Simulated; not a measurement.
# CrClO: density of states by spin

CrClO in the orthorhombic space group Pmmn, a = 3.190 Å, b = 3.867 Å and c = 7.952 Å. Calculated with the LDA+U functional (a plane-wave cutoff of 420 eV and 8 × 8 × 4 k-points); the density of states was taken on 12 × 10 × 6 k-points. An effective U acts on Cr d (3.7 eV). Moments: Cr 2.5 μB, all in one direction. Other orders can lie lower. The curves are smoothed (Gaussian, σ = 0.1 eV).

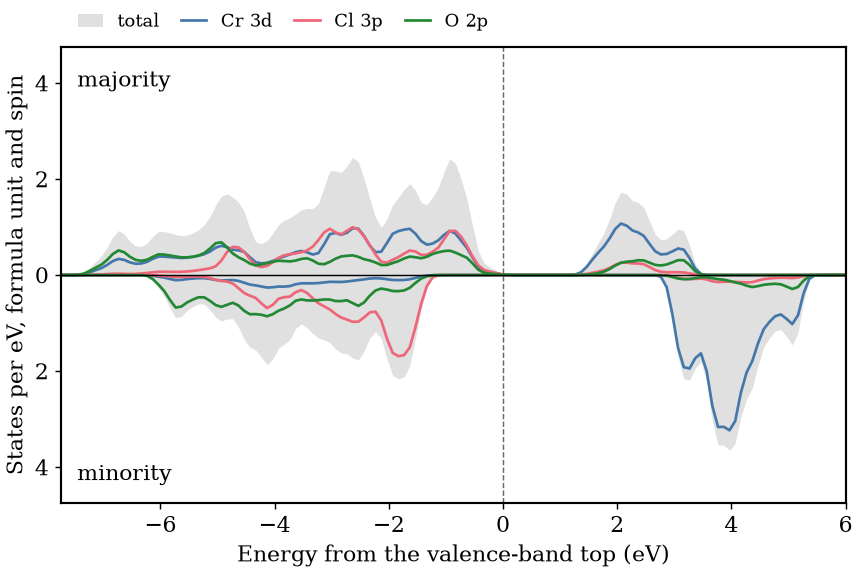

The net spin moment, the surplus of filled majority states, is 3.00 μB per formula unit. The gap is 1.4 eV wide, both spins counted. Averaged over filled and empty states, the Cr 3d states of the two spins are centred at −2.1 and 2.6 eV, an exchange splitting of 4.7 eV, to which U adds.

Run time: 21 s on 4 threads of Intel Xeon Platinum 8488C (Sapphire Rapids), shared host (SCF, fields at the nuclei and DOS, LDA+U, spin-polarised, CrClO, 6 atoms, k-mesh 8×8×4, cutoff 420 eV, dense mesh 12×10×6).
